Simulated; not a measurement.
# BH2O (doublet): wB97M-V, B2PLYP, PBE-QIDH, RPA-PBE over vertical spin and charge gaps and displaced geometries, cc-pVDZ

How well do these functionals follow the top wave-function level for BH2O (doublet) over vertical spin and charge gaps and displaced geometries?

Method: cc-pVDZ, all electrons in the functionals, frozen cores in the correlation of double hybrids and RPA; program: unnamed code, Gaussian basis.

To be run: wB97M-V, B2PLYP, PBE-QIDH, RPA-PBE, at charge 0, doublet; charge 0, quartet; charge 1, singlet; charge 1, triplet; displaced geometry v1; displaced geometry v2 (not every functional at every point).

27 further runs of the same task are left out: 15 for a known fault of the program, 4 that didn't finish, 8 set aside as unsound or not needed. Runs told in other sessions of the task aren't counted.

### Step 1. What is computed

The geometry is a PBE0/def2-TZVP stationary point (not a proven minimum).

4 atoms, charge 0, spin multiplicity 2.

Atoms are counted from 1 here; the program's logs count them from 0.

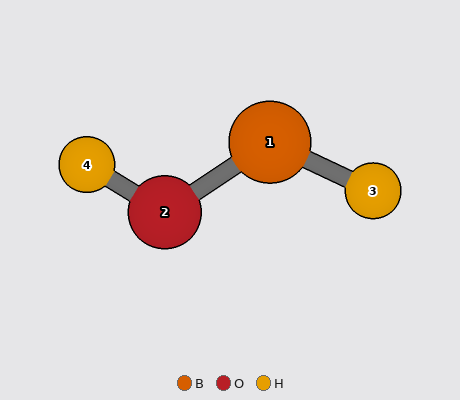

The geometry (boron orange, oxygen red, hydrogen amber); atoms are numbered from 1 in the order of the file.

No dispersion term is added; wB97M-V holds VV10 nonlocal correlation.

The geometry shown and the zero of energy belong to the point charge 0, doublet. The yardstick, UCCSDT(Q), and other wave-function levels (R restricted, U unrestricted, valence and pair active spaces) come from earlier runs.

### Step 2. wB97M-V, charge 0, doublet

in.yaml

```yaml
crystal:
  periodic: [false, false, false]
  atoms:
    - {symbol: B, position_ang: [0.000000, -0.238444, 0.741561]}
    - {symbol: O, position_ang: [0.000000, 0.160716, -0.530327]}
    - {symbol: H, position_ang: [0.000000, 0.558957, 1.639208]}
    - {symbol: H, position_ang: [0.000000, -0.552553, -1.174989]}
basis:
  gaussian: {orbitals: cc-pVDZ}
magnetization: {spin_polarized: true, initial_magnetization: 1}
hamiltonian: {xc: {name: wB97M-V}}
output: {forces: true, orbitals: {seedname: orbitals}}
```

On the command line:

```bash
> dft run in.yaml --threads 1 --pin off --events-out ev --progress --plain --max-ram 2393MiB
```

Log, shortened:

```text
Functional definition: wB97M-V
  name "wB97M-V"
  cite "Mardirossian & Head-Gordon, J. Chem. Phys. 144, 214110 (2016) doi:10.1063/1.4952647"
  cite "Becke, J. Chem. Phys. 107, 8554 (1997) doi:10.1063/1.475007"
  cite "Vydrov & Van Voorhis, J. Chem. Phys. 133, 244103 (2010) doi:10.1063/1.3521275"
  # Of w^i u^j: cxij and so on, Table III.
[...]
  gx(w, u) = 1 - cx + cx01*u + cx10*w
  gss(w, u) = css00 + css04*u^4 + css10*w + css20*w^2 + css43*w^4*u^3
  gos(w, u) = cos00 + cos10*w + (cos20 + cos21*u)*w^2 + (cos60 + cos61*u)*w^6
[...]
      + integral(e_c_pw_mod_opposite_spin*gos(b97_w_opposite, b97_u_opposite)) + vv10(b, c)
346 factors; integrals over basis functions are off by at most 1.4e-3 eV
111 factors; integrals over basis functions are off by at most 1.2e-5 eV
[...]
mean field -2753.62096141 eV, -101.1937038603 hartree, gradient 2.3e-5 eV, S^2 0.751392; 0 other end points of the search recorded, 0 dependent functions left out
[...]
reference -2753.62099050 eV, -101.1937049296 hartree; 8, 7 occupied and 30, 31 virtual orbitals, 346 factors
Total energy: -2753.62099050 eV, -101.1937049296 hartree
Atom 0 at     0.000000    -0.238444     0.741561 Å, force    -0.000000    -0.345469     0.096069 eV/Å
Atom 1 at     0.000000     0.160716    -0.530327 Å, force     0.000000     0.384215    -0.112169 eV/Å
Atom 2 at     0.000000     0.558957     1.639208 Å, force     0.000000     0.182283     0.133499 eV/Å
Atom 3 at     0.000000    -0.552553    -1.174989 Å, force    -0.000000    -0.221029    -0.117399 eV/Å
Dipole moment:    -0.000000    -0.144706    -0.298218 e Å
```

It took 2.1 s on 1 thread of AMD EPYC 7B13, shared host.

From the report: ⟨S²⟩ of the determinant 0.751 (pure doublet: 0.75).

### Step 3. wB97M-V, charge 0, quartet

in.yaml: that of step 2 with these lines changed.

```diff
@@ -9,3 +9,3 @@
   gaussian: {orbitals: cc-pVDZ}
-magnetization: {spin_polarized: true, initial_magnetization: 1}
+magnetization: {spin_polarized: true, initial_magnetization: 3}
 hamiltonian: {xc: {name: wB97M-V}}
```

Same command.

Log, shortened:

```text
Functional definition: wB97M-V
  name "wB97M-V"
  cite "Mardirossian & Head-Gordon, J. Chem. Phys. 144, 214110 (2016) doi:10.1063/1.4952647"
  cite "Becke, J. Chem. Phys. 107, 8554 (1997) doi:10.1063/1.475007"
  cite "Vydrov & Van Voorhis, J. Chem. Phys. 133, 244103 (2010) doi:10.1063/1.3521275"
  # Of w^i u^j: cxij and so on, Table III.
[...]
  gx(w, u) = 1 - cx + cx01*u + cx10*w
  gss(w, u) = css00 + css04*u^4 + css10*w + css20*w^2 + css43*w^4*u^3
  gos(w, u) = cos00 + cos10*w + (cos20 + cos21*u)*w^2 + (cos60 + cos61*u)*w^6
[...]
      + integral(e_c_pw_mod_opposite_spin*gos(b97_w_opposite, b97_u_opposite)) + vv10(b, c)
346 factors; integrals over basis functions are off by at most 1.4e-3 eV
111 factors; integrals over basis functions are off by at most 1.2e-5 eV
[...]
mean field -2745.64930331 eV, -100.9007508288 hartree, gradient 2.5e-5 eV, S^2 3.753313; 6 other end points of the search recorded, 0 dependent functions left out
[...]
reference -2745.64933146 eV, -100.9007518631 hartree; 9, 6 occupied and 29, 32 virtual orbitals, 346 factors
WARN: the results are in doubt because the forces break the atoms' symmetry
Total energy: -2745.64933146 eV, -100.9007518631 hartree
Atom 0 at     0.000000    -0.238444     0.741561 Å, force    -0.950692    -4.546066     6.014002 eV/Å
Atom 1 at     0.000000     0.160716    -0.530327 Å, force    -0.917963     3.554146    -6.468853 eV/Å
Atom 2 at     0.000000     0.558957     1.639208 Å, force     0.857731     1.615871     0.765463 eV/Å
Atom 3 at     0.000000    -0.552553    -1.174989 Å, force     1.010924    -0.623951    -0.310612 eV/Å
Dipole moment:    -0.061399     0.067990    -0.609008 e Å
In doubt: the forces break the atoms' symmetry
```

It took 5 s on 1 thread of AMD EPYC 7B13, shared host.

From the report: ⟨S²⟩ of the determinant 3.753 (pure quartet: 3.75). Mind the lines of doubt at the end of the log.

From charge 0, doublet: +769.1 kJ/mol.

### Step 4. wB97M-V, charge 1, singlet

in.yaml: that of step 3 with these lines changed.

```diff
@@ -9,3 +9,3 @@
   gaussian: {orbitals: cc-pVDZ}
-magnetization: {spin_polarized: true, initial_magnetization: 3}
+total_charge: 1
 hamiltonian: {xc: {name: wB97M-V}}
```

Launched as before.

Log, shortened:

```text
Functional definition: wB97M-V
  name "wB97M-V"
  cite "Mardirossian & Head-Gordon, J. Chem. Phys. 144, 214110 (2016) doi:10.1063/1.4952647"
  cite "Becke, J. Chem. Phys. 107, 8554 (1997) doi:10.1063/1.475007"
  cite "Vydrov & Van Voorhis, J. Chem. Phys. 133, 244103 (2010) doi:10.1063/1.3521275"
  # Of w^i u^j: cxij and so on, Table III.
[...]
  gx(w, u) = 1 - cx + cx01*u + cx10*w
  gss(w, u) = css00 + css04*u^4 + css10*w + css20*w^2 + css43*w^4*u^3
  gos(w, u) = cos00 + cos10*w + (cos20 + cos21*u)*w^2 + (cos60 + cos61*u)*w^6
[...]
      + integral(e_c_pw_mod_opposite_spin*gos(b97_w_opposite, b97_u_opposite)) + vv10(b, c)
346 factors; integrals over basis functions are off by at most 1.4e-3 eV
111 factors; integrals over basis functions are off by at most 1.2e-5 eV
[...]
mean field -2745.50518105 eV, -100.8954544334 hartree, gradient 9.6e-6 eV, S^2 0.000000; 0 other end points of the search recorded, 0 dependent functions left out
[...]
reference -2745.50520967 eV, -100.8954554852 hartree; 7, 7 occupied and 31, 31 virtual orbitals, 346 factors
Total energy: -2745.50520967 eV, -100.8954554852 hartree
Atom 0 at     0.000000    -0.238444     0.741561 Å, force    -0.000000     4.456643    -3.801827 eV/Å
Atom 1 at     0.000000     0.160716    -0.530327 Å, force     0.000000    -2.710364     4.168541 eV/Å
Atom 2 at     0.000000     0.558957     1.639208 Å, force     0.000000    -1.307941     1.200350 eV/Å
Atom 3 at     0.000000    -0.552553    -1.174989 Å, force    -0.000000    -0.438338    -1.567064 eV/Å
Dipole moment:    -0.000000    -0.522859     0.342768 e Å
```

Wall time 1.4 s (1 thread of AMD EPYC 7B13, shared host).

From charge 0, doublet: +783.1 kJ/mol.

### Step 5. wB97M-V, charge 1, triplet

in.yaml: that of step 4 with these lines changed.

```diff
@@ -10,3 +10,4 @@
 total_charge: 1
+magnetization: {spin_polarized: true, initial_magnetization: 2}
 hamiltonian: {xc: {name: wB97M-V}}
-output: {forces: true, orbitals: {seedname: orbitals}}
+output: {orbitals: {seedname: orbitals}}
```

Launched as before.

Log, shortened:

```text
Functional definition: wB97M-V
  name "wB97M-V"
  cite "Mardirossian & Head-Gordon, J. Chem. Phys. 144, 214110 (2016) doi:10.1063/1.4952647"
  cite "Becke, J. Chem. Phys. 107, 8554 (1997) doi:10.1063/1.475007"
  cite "Vydrov & Van Voorhis, J. Chem. Phys. 133, 244103 (2010) doi:10.1063/1.3521275"
  # Of w^i u^j: cxij and so on, Table III.
[...]
  gx(w, u) = 1 - cx + cx01*u + cx10*w
  gss(w, u) = css00 + css04*u^4 + css10*w + css20*w^2 + css43*w^4*u^3
  gos(w, u) = cos00 + cos10*w + (cos20 + cos21*u)*w^2 + (cos60 + cos61*u)*w^6
[...]
      + integral(e_c_pw_mod_opposite_spin*gos(b97_w_opposite, b97_u_opposite)) + vv10(b, c)
405 factors; their error is unknown
111 factors; integrals over basis functions are off by at most 1.2e-5 eV
[...]
mean field -2739.68025796 eV, -100.6813924582 hartree, gradient 1.6e-5 eV, S^2 2.007416; 6 other end points of the search recorded, 0 dependent functions left out
reference -2739.68028543 eV, -100.6813934674 hartree; 8, 6 occupied and 30, 32 virtual orbitals, 405 factors
Total energy: -2739.68028543 eV, -100.6813934674 hartree
```

Wall time 7 s (1 thread of AMD EPYC 7B13, shared host).

From the report: ⟨S²⟩ of the determinant 2.007 (pure triplet: 2.00).

From charge 0, doublet: +1345.1 kJ/mol.

### Step 6. wB97M-V, displaced geometry v1

in.yaml

```yaml
crystal:
  periodic: [false, false, false]
  atoms:
    - {symbol: B, position_ang: [0.000760, -0.230307, 0.750469]}
    - {symbol: O, position_ang: [-0.000073, 0.152711, -0.532572]}
    - {symbol: H, position_ang: [0.047891, 0.610262, 1.594350]}
    - {symbol: H, position_ang: [-0.054886, -0.564062, -1.190045]}
basis:
  gaussian: {orbitals: cc-pVDZ}
magnetization: {spin_polarized: true, initial_magnetization: 1}
hamiltonian: {xc: {name: wB97M-V}}
output: {orbitals: {seedname: orbitals}}
```

Same command.

Log, shortened:

```text
Functional definition: wB97M-V
  name "wB97M-V"
  cite "Mardirossian & Head-Gordon, J. Chem. Phys. 144, 214110 (2016) doi:10.1063/1.4952647"
  cite "Becke, J. Chem. Phys. 107, 8554 (1997) doi:10.1063/1.475007"
  cite "Vydrov & Van Voorhis, J. Chem. Phys. 133, 244103 (2010) doi:10.1063/1.3521275"
  # Of w^i u^j: cxij and so on, Table III.
[...]
  gx(w, u) = 1 - cx + cx01*u + cx10*w
  gss(w, u) = css00 + css04*u^4 + css10*w + css20*w^2 + css43*w^4*u^3
  gos(w, u) = cos00 + cos10*w + (cos20 + cos21*u)*w^2 + (cos60 + cos61*u)*w^6
[...]
      + integral(e_c_pw_mod_opposite_spin*gos(b97_w_opposite, b97_u_opposite)) + vv10(b, c)
346 factors; integrals over basis functions are off by at most 9.7e-4 eV
111 factors; integrals over basis functions are off by at most 1.2e-5 eV
[...]
mean field -2753.61455923 eV, -101.1934685847 hartree, gradient 7.2e-5 eV, S^2 0.751414; 0 other end points of the search recorded, 0 dependent functions left out
reference -2753.61458840 eV, -101.1934696566 hartree; 8, 7 occupied and 30, 31 virtual orbitals, 346 factors
Total energy: -2753.61458840 eV, -101.1934696566 hartree
```

It took 1.8 s on 1 thread of AMD EPYC 7B13, shared host.

From the report: ⟨S²⟩ of the determinant 0.751 (pure doublet: 0.75).

From charge 0, doublet: +0.6 kJ/mol.

### Step 7. wB97M-V, displaced geometry v2

in.yaml

```yaml
crystal:
  periodic: [false, false, false]
  atoms:
    - {symbol: B, position_ang: [0.094776, -0.239477, 0.734250]}
    - {symbol: O, position_ang: [-0.070099, 0.168057, -0.526044]}
    - {symbol: H, position_ang: [0.006522, 0.533874, 1.635311]}
    - {symbol: H, position_ang: [0.089630, -0.632906, -1.160672]}
basis:
  gaussian: {orbitals: cc-pVDZ}
magnetization: {spin_polarized: true, initial_magnetization: 1}
hamiltonian: {xc: {name: wB97M-V}}
output: {forces: true, orbitals: {seedname: orbitals}}
```

Launched as before.

Log, shortened:

```text
Functional definition: wB97M-V
  name "wB97M-V"
  cite "Mardirossian & Head-Gordon, J. Chem. Phys. 144, 214110 (2016) doi:10.1063/1.4952647"
  cite "Becke, J. Chem. Phys. 107, 8554 (1997) doi:10.1063/1.475007"
  cite "Vydrov & Van Voorhis, J. Chem. Phys. 133, 244103 (2010) doi:10.1063/1.3521275"
  # Of w^i u^j: cxij and so on, Table III.
[...]
  gx(w, u) = 1 - cx + cx01*u + cx10*w
  gss(w, u) = css00 + css04*u^4 + css10*w + css20*w^2 + css43*w^4*u^3
  gos(w, u) = cos00 + cos10*w + (cos20 + cos21*u)*w^2 + (cos60 + cos61*u)*w^6
[...]
      + integral(e_c_pw_mod_opposite_spin*gos(b97_w_opposite, b97_u_opposite)) + vv10(b, c)
346 factors; integrals over basis functions are off by at most 1.1e-3 eV
111 factors; integrals over basis functions are off by at most 1.1e-5 eV
[...]
mean field -2753.51311798 eV, -101.1897406875 hartree, gradient 4.7e-5 eV, S^2 0.751438; 0 other end points of the search recorded, 0 dependent functions left out
[...]
reference -2753.51314714 eV, -101.1897417593 hartree; 8, 7 occupied and 30, 31 virtual orbitals, 346 factors
Total energy: -2753.51314714 eV, -101.1897417593 hartree
Atom 0 at     0.094776    -0.239477     0.734250 Å, force     0.107331    -0.309562     0.032377 eV/Å
Atom 1 at    -0.070099     0.168057    -0.526044 Å, force     0.461155    -2.171105    -1.908729 eV/Å
Atom 2 at     0.006522     0.533874     1.635311 Å, force    -0.079318     0.314861     0.370245 eV/Å
Atom 3 at     0.089630    -0.632906    -1.160672 Å, force    -0.489168     2.165806     1.506107 eV/Å
Dipole moment:     0.026462    -0.166392    -0.285678 e Å
```

Wall time 2.1 s (1 thread of AMD EPYC 7B13, shared host).

From the report: ⟨S²⟩ of the determinant 0.751 (pure doublet: 0.75).

From charge 0, doublet: +10.4 kJ/mol.

### Step 8. B2PLYP, charge 0, doublet

in.yaml

```yaml
crystal:
  periodic: [false, false, false]
  atoms:
    - {symbol: B, position_ang: [0.000000, -0.238444, 0.741561]}
    - {symbol: O, position_ang: [0.000000, 0.160716, -0.530327]}
    - {symbol: H, position_ang: [0.000000, 0.558957, 1.639208]}
    - {symbol: H, position_ang: [0.000000, -0.552553, -1.174989]}
basis:
  gaussian: {orbitals: cc-pVDZ}
magnetization: {spin_polarized: true, initial_magnetization: 1}
hamiltonian: {xc: {name: B2PLYP}}
correlation: {electrons: outside_noble_gas}
```

Launched as before.

Log, shortened:

```text
Functional definition: B2PLYP
  name "B2PLYP"
  cite "Grimme, J. Chem. Phys. 124, 034108 (2006) doi:10.1063/1.2148954"
  cite "Becke, Phys. Rev. A 38, 3098 (1988) doi:10.1103/PhysRevA.38.3098"
  cite "Lee, Yang & Parr, Phys. Rev. B 37, 785 (1988) doi:10.1103/PhysRevB.37.785"
[...]
346 factors; integrals over basis functions are off by at most 1.4e-3 eV
[...]
mean field -2749.92050518 eV, -101.0577146023 hartree, gradient 1.3e-6 eV, S^2 0.752173; 0 other end points of the search recorded, 0 dependent functions left out
2 core orbitals not correlated: weight in the atoms' cores, before any rotation towards them, 1.000 or more for the frozen orbitals, at most 0.000 for the correlated occupied ones
reference -2749.92061288 eV, -101.0577185602 hartree; 6, 5 occupied and 30, 31 virtual orbitals, 346 factors
second order -8.46658205 eV of doubles, -0.00000000 eV of singles
Total energy: -2752.20659003 eV, -101.1417266711 hartree
```

Run time: 0.66 s. Hardware: 1 thread of AMD EPYC 7B13, shared host.

From the report: ⟨S²⟩ of the determinant 0.752 (pure doublet: 0.75).

### Step 9. B2PLYP, charge 0, quartet

in.yaml: that of step 8 with these lines changed.

```diff
@@ -9,3 +9,3 @@
   gaussian: {orbitals: cc-pVDZ}
-magnetization: {spin_polarized: true, initial_magnetization: 1}
+magnetization: {spin_polarized: true, initial_magnetization: 3}
 hamiltonian: {xc: {name: B2PLYP}}
```

Same command.

Log, shortened:

```text
Functional definition: B2PLYP
  name "B2PLYP"
  cite "Grimme, J. Chem. Phys. 124, 034108 (2006) doi:10.1063/1.2148954"
  cite "Becke, Phys. Rev. A 38, 3098 (1988) doi:10.1103/PhysRevA.38.3098"
  cite "Lee, Yang & Parr, Phys. Rev. B 37, 785 (1988) doi:10.1103/PhysRevB.37.785"
[...]
346 factors; integrals over basis functions are off by at most 1.4e-3 eV
[...]
mean field -2742.42651760 eV, -100.7823156385 hartree, gradient 4.0e-6 eV, S^2 3.756581; 4 other end points of the search recorded, 0 dependent functions left out
2 core orbitals not correlated: weight in the atoms' cores, before any rotation towards them, 1.000 or more for the frozen orbitals, at most 0.000 for the correlated occupied ones
reference -2742.42662800 eV, -100.7823196956 hartree; 7, 4 occupied and 29, 32 virtual orbitals, 346 factors
second order -6.59282802 eV of doubles, -0.00000000 eV of singles
Total energy: -2744.20669157 eV, -100.8477358251 hartree
```

It took 0.99 s on 1 thread of AMD EPYC 7B13, shared host.

From the report: ⟨S²⟩ of the determinant 3.757 (pure quartet: 3.75).

From charge 0, doublet: +771.9 kJ/mol.

### Step 10. B2PLYP, charge 1, singlet

in.yaml: that of step 9 with these lines changed.

```diff
@@ -9,3 +9,3 @@
   gaussian: {orbitals: cc-pVDZ}
-magnetization: {spin_polarized: true, initial_magnetization: 3}
+total_charge: 1
 hamiltonian: {xc: {name: B2PLYP}}
```

Same command.

Log, shortened:

```text
Functional definition: B2PLYP
  name "B2PLYP"
  cite "Grimme, J. Chem. Phys. 124, 034108 (2006) doi:10.1063/1.2148954"
  cite "Becke, Phys. Rev. A 38, 3098 (1988) doi:10.1103/PhysRevA.38.3098"
  cite "Lee, Yang & Parr, Phys. Rev. B 37, 785 (1988) doi:10.1103/PhysRevB.37.785"
[...]
346 factors; integrals over basis functions are off by at most 1.4e-3 eV
[...]
mean field -2741.63869571 eV, -100.7533637179 hartree, gradient 2.5e-6 eV, S^2 0.000000; 0 other end points of the search recorded, 0 dependent functions left out
2 core orbitals not correlated: weight in the atoms' cores, before any rotation towards them, 1.000 or more for the frozen orbitals, at most 0.000 for the correlated occupied ones
reference -2741.63879675 eV, -100.7533674310 hartree; 5, 5 occupied and 31, 31 virtual orbitals, 346 factors
second order -8.81368555 eV of doubles, -0.00000000 eV of singles
Total energy: -2744.01849185 eV, -100.8408196129 hartree
```

Wall time 0.54 s (1 thread of AMD EPYC 7B13, shared host).

From charge 0, doublet: +790.0 kJ/mol.

### Step 11. B2PLYP, charge 1, triplet

in.yaml: that of step 10 with these lines changed.

```diff
@@ -10,2 +10,3 @@
 total_charge: 1
+magnetization: {spin_polarized: true, initial_magnetization: 2}
 hamiltonian: {xc: {name: B2PLYP}}
```

Same command.

Log, shortened:

```text
Functional definition: B2PLYP
  name "B2PLYP"
  cite "Grimme, J. Chem. Phys. 124, 034108 (2006) doi:10.1063/1.2148954"
  cite "Becke, Phys. Rev. A 38, 3098 (1988) doi:10.1103/PhysRevA.38.3098"
  cite "Lee, Yang & Parr, Phys. Rev. B 37, 785 (1988) doi:10.1103/PhysRevB.37.785"
[...]
346 factors; integrals over basis functions are off by at most 1.4e-3 eV
[...]
mean field -2736.64236144 eV, -100.5697518200 hartree, gradient 8.2e-7 eV, S^2 2.003716; 9 other end points of the search recorded, 0 dependent functions left out
2 core orbitals not correlated: weight in the atoms' cores, before any rotation towards them, 1.000 or more for the frozen orbitals, at most 0.000 for the correlated occupied ones
reference -2736.64246098 eV, -100.5697554782 hartree; 6, 4 occupied and 30, 32 virtual orbitals, 346 factors
second order -6.21472942 eV of doubles, -0.00000000 eV of singles
Total energy: -2738.32043793 eV, -100.6314199935 hartree
```

Wall time 2.3 s (1 thread of AMD EPYC 7B13, shared host).

From the report: ⟨S²⟩ of the determinant 2.004 (pure triplet: 2.00).

From charge 0, doublet: +1339.8 kJ/mol.

### Step 12. B2PLYP, displaced geometry v1

in.yaml

```yaml
crystal:
  periodic: [false, false, false]
  atoms:
    - {symbol: B, position_ang: [0.000760, -0.230307, 0.750469]}
    - {symbol: O, position_ang: [-0.000073, 0.152711, -0.532572]}
    - {symbol: H, position_ang: [0.047891, 0.610262, 1.594350]}
    - {symbol: H, position_ang: [-0.054886, -0.564062, -1.190045]}
basis:
  gaussian: {orbitals: cc-pVDZ}
magnetization: {spin_polarized: true, initial_magnetization: 1}
hamiltonian: {xc: {name: B2PLYP}}
correlation: {electrons: outside_noble_gas}
```

The command is unchanged.

Log, shortened:

```text
Functional definition: B2PLYP
  name "B2PLYP"
  cite "Grimme, J. Chem. Phys. 124, 034108 (2006) doi:10.1063/1.2148954"
  cite "Becke, Phys. Rev. A 38, 3098 (1988) doi:10.1103/PhysRevA.38.3098"
  cite "Lee, Yang & Parr, Phys. Rev. B 37, 785 (1988) doi:10.1103/PhysRevB.37.785"
[...]
346 factors; integrals over basis functions are off by at most 9.7e-4 eV
[...]
mean field -2749.90652286 eV, -101.0572007616 hartree, gradient 5.2e-6 eV, S^2 0.752187; 0 other end points of the search recorded, 0 dependent functions left out
2 core orbitals not correlated: weight in the atoms' cores, before any rotation towards them, 1.000 or more for the frozen orbitals, at most 0.000 for the correlated occupied ones
reference -2749.90662981 eV, -101.0572046918 hartree; 6, 5 occupied and 30, 31 virtual orbitals, 346 factors
second order -8.49687768 eV of doubles, -0.00000000 eV of singles
Total energy: -2752.20078678 eV, -101.1415134055 hartree
```

Wall time 0.66 s (1 thread of AMD EPYC 7B13, shared host).

From the report: ⟨S²⟩ of the determinant 0.752 (pure doublet: 0.75).

From charge 0, doublet: +0.6 kJ/mol.

(Continued in part 2 of 2.)
